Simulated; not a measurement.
**Single-point calculation, with input and output: Ir (charge +0.1)**

The run: single-point calculation of Ir (Fm-3m, 1 atom in the cell, total charge +0.1). Method and program: DFT PBE, scalar-relativistic, plane waves, PAW, no spin polarisation.

The structure derives from an entry of the Crystallography Open Database. Figures and captions count atoms from 1; the log counts them from 0 in places.

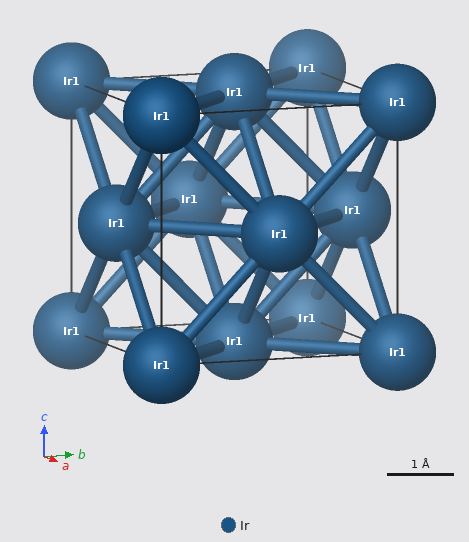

Fig. 1: The input geometry (ball-and-stick view of the cell 4 times as large as that of the calculation, set on its symmetry axes, seen slightly off an axis; atoms are numbered from 1 in the order of the input). Near neighbours in the crystal (not all of them lie inside the picture): Ir has 12 Ir at 2.71 Å.

### Input
```yaml
crystal:
  lattice:
    - [0.0, 1.9156, 1.9156]
    - [1.9156, 0.0, 1.9156]
    - [1.9156, 1.9156, 0.0]
  atoms:
    - { symbol: Ir, position: [0.0, 0.0, 0.0] }
total_charge: 0.1
basis:
  ecutwfc: 420
  fft_grid_basis: typed
kpoints:
  mp_grid: { grid: [16, 16, 16] }
hamiltonian:
  xc: pbe
scf:
  occupations: { method: gaussian, width: 0.05 }
output:
  forces: true
  stress: true
  eigenvalues: true
  bader: true
  write_density: true
  volumetric_format: npy
```

Hardware: 2 threads of Intel Xeon @ 2.50GHz (Skylake/Cascade Lake), 32 GiB of memory available, shared host.

Run as:
```bash
dft run input.yaml --threads 2 --pin off --max-ram 4096MiB --backend cpu --events-out ev --progress --plain --runs-dir out
```

### The program's output
```
Engine: dft, x86_64-unknown-linux-gnu
Pseudopotentials: kind: paw
Pseudopotential: Ir, paw, valence charge 17, recommended cutoff 420 eV (normal), Ir.paw
Functional definition: PBE
  parameter kappa = 0.804
  parameter beta = 0.06672455060314922
  exchange = pbe_x(kappa = kappa, mu = beta*pi^2/3)
  correlation = pbe_c(beta = beta)
Crystal: 1 atoms, lattice volume = 14.059 Å³
Basis set: ecut = 420 eV, 283 PW (Γ), exchange–correlation on 40×40×40 points (8 copies of the dense FFT grid, shifted against one another)
Bands: 13, of which v1, the nominal top of the filled ones, is band 8 counted from 1 (7 counted from 0)
Symmetry: 48 space group operations
Space group: Fm-3m (ITA 225), of the structure as read, at distance tolerance 2.4e-5 Å
k-points: 145 of 4096
Non-local potential: Ir, projectors of the file, l = 0: 3, l = 1: 2, l = 2: 2, l = 3: 1
PAW form: soft (Blöchl's): semilocal exchange-correlation on the pseudo side does not see the compensation charge
PAW one-centre angular grid: Ir, 590 points (default); XC on 64 Gauss nodes
Initial density: superposition of atomic densities (neutral atoms scaled as one to the charged cell's electrons: chi_scale 0, normalization atom), corrected by the library's trained network
Initial wavefunctions: pseudopotential atomic-orbital guess
Functional: x = pbe(κ = 0.804, μ = 0.2195149727645171), c = pbe(β = 0.06672455060314922)
SCF iter   1: F=—  HF=-11937.894014 eV  |F-HF|=—  |Δ(HF+E_count)|=         —  Δρ=1.73e-2  dr2=3.58e-2  ethr=1.77e-3  ⟨swp⟩=5.1  Hψ=9802  notcnv=0
preconditioner: auto → none  [metal: Δε(μ)=0.004 eV  Ē_g=14.265 eV  σ=0.050 eV  W_gap=0.04  n_scr=0 (ndim 8)  ℏωp=29.5 eV  f_vac=0.000  D(μ)=1.44/eV (n_scr^D=14)]
SCF iter   2: F=—  HF=-11937.881220 eV  |F-HF|=—  |Δ(HF+E_count)|=   1.28e-2  Δρ=2.80e-3  dr2=5.28e-4  ethr=2.12e-4  ⟨swp⟩=2.9  Hψ=4727  notcnv=0  defer=84
SCF iter   3: F=—  HF=-11937.881587 eV  |F-HF|=—  |Δ(HF+E_count)|=   3.66e-4  Δρ=1.34e-3  dr2=5.02e-5  ethr=3.12e-6  ⟨swp⟩=2.6  Hψ=2754  notcnv=0  defer=84
SCF iter   4: F=—  HF=-11937.881826 eV  |F-HF|=—  |Δ(HF+E_count)|=   2.39e-4  Δρ=6.05e-5  dr2=1.32e-7  ethr=2.97e-7  ⟨swp⟩=2.1  Hψ=2936  notcnv=0  defer=84
iter 5 did not close the SCF: its close was put off for the readings that it lacked (scf_convergence_deferred on its scf_iter line)
SCF iter   5: F=-11937.881825 eV  HF=-11937.881825 eV  |F-HF|=5.28e-11  |Δ(HF+E_count)|=   7.84e-8  Δρ=3.75e-6  dr2=5.30e-10  ethr=7.79e-10  ⟨swp⟩=2.5  Hψ=3032  notcnv=0  defer=84
SCF iter   6: F=-11937.881825 eV  HF=-11937.881825 eV  |F-HF|=1.46e-11  |Δ(HF+E_count)|=  1.13e-10  Δρ=7.46e-7  dr2=1.72e-11  ethr=3.13e-12  ⟨swp⟩=2.8  Hψ=5274  notcnv=0
SCF 1 converged in 6 iterations: F = -11937.881825 eV  dr2 = 1.72e-11
  greatest PAW one-centre occupation: 1.000 electrons in one spin orbital (limit 2), on the Ir atom at site 0 (counted from 0), in its partial waves of l = 0
SCF converged after 6 iterations
Free energy (F): -11937.881825 eV
Harris-Foulkes:  -11937.881825 eV  (|F-HF|=1.46e-11)
Internal energy: -11937.880015 eV  (E = F + TS)
E sigma→0 (E₀):  -11937.880920 eV
Entropy (-TS):   -0.001810 eV (-1.810 meV/atom)
Fermi energy:    25.910791 eV
--- Per-component energies (eV) ---
  E_band       = -82.917235
  E_kinetic    = 620.403115
  E_local      = -1055.265136  (includes V_loc(G=0)·N_el)
  E_nonlocal   = 71.833491
  E_hartree    = 405.051200
  E_xc         = -266.973467
  E_vxc        = -298.820027  (∫ρ·V_xc dr)
  E_paw        = -9222.861895  (= ΣΔE_a)
  E_vpaw       = -231.171124  (= ΣTr[D̂ρ^β])
  E_aug_tail   = 0.000053  (compensation charges beyond the density's cutoff)
  E_ewald      = -2490.067375
  E_smearing   = -0.001810  (= −TS)
  E_closure    = -0.000000  (closes the sum)
  E_deformation_potential = 3.299678  (in the stress; not in F)
  Σ components = -11937.881825   (vs F -11937.881825, Δ=0.00e0)
--- Forces (eV/Å), atoms counted from 1 ---
  atom   1  Ir    -0.00000000     0.00000000     0.00000000
  max |Σ_I F_I| component: 1.03e-32 eV/Å
--- Stress (GPa, compression-positive) ---
       12.205086       0.000000       0.000000
        0.000000      12.205086       0.000000
        0.000000      -0.000000      12.205086
  P = ⅓ Tr σ = 12.2051 GPa (122.051 kbar)
--- Band table (eV; the first three rows and the last of 145) ---
  k-point 0: bands = ["-66.9787", "-23.4442", "-23.4442", "-23.4442", "14.9027", "22.0780", "22.0780", "22.0780", "24.7818", "24.7818", "39.6821", "45.2336", "45.2336"]
  k-point 1: bands = ["-66.9762", "-23.4760", "-23.4486", "-23.4486", "15.0786", "21.9845", "22.1535", "22.1535", "24.7324", "24.7324", "39.9858", "44.4372", "45.5258"]
  k-point 2: bands = ["-66.9689", "-23.5659", "-23.4609", "-23.4609", "15.5817", "21.7564", "22.3426", "22.3426", "24.6364", "24.6364", "40.7966", "42.9014", "46.3727"]
  k-point 144: bands = ["-66.8888", "-23.9741", "-23.9741", "-23.7494", "19.7131", "21.1003", "21.1003", "24.1748", "27.4875", "34.2537", "35.1258", "35.1258", "39.4011"]
--- Bader charges: 1 site ---
  site symbol  charge [e]  shift [e]
     0     Ir      0.1000     0.0000
  estimated error of the sums over rays = 6.2e-7 e
```

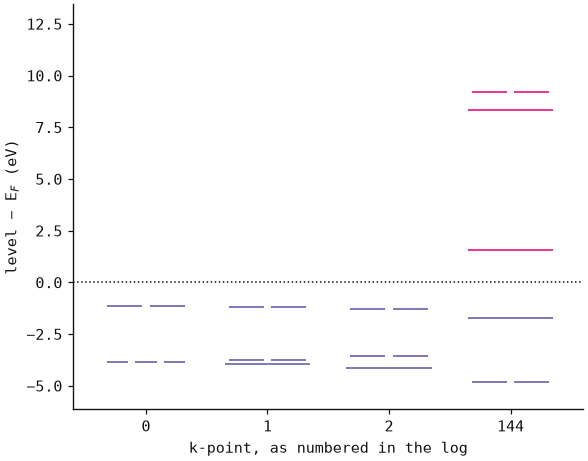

Fig. 2: Kohn–Sham levels near the Fermi level (dotted) at the few k-points that the log prints; levels within 0.02 eV of each other stand side by side. The system is metallic on the full mesh.

### Summary

- outcome: converged
- space group (tolerance 0.01 Å): Fm-3m (225)
- electrons treated: 16.900
- free energy: −11937.8818 eV
- Fermi energy: 25.911 eV
- gap on the k-point mesh: none (metallic)
- pressure: 12.21 GPa
- largest force (length of the vector): under 0.001 eV/Å
- wall time: 4 s (CPU time 7.3 s)
- peak memory: 0.32 GiB

### Notes

Spin–orbit coupling is left out, which matters for Ir.
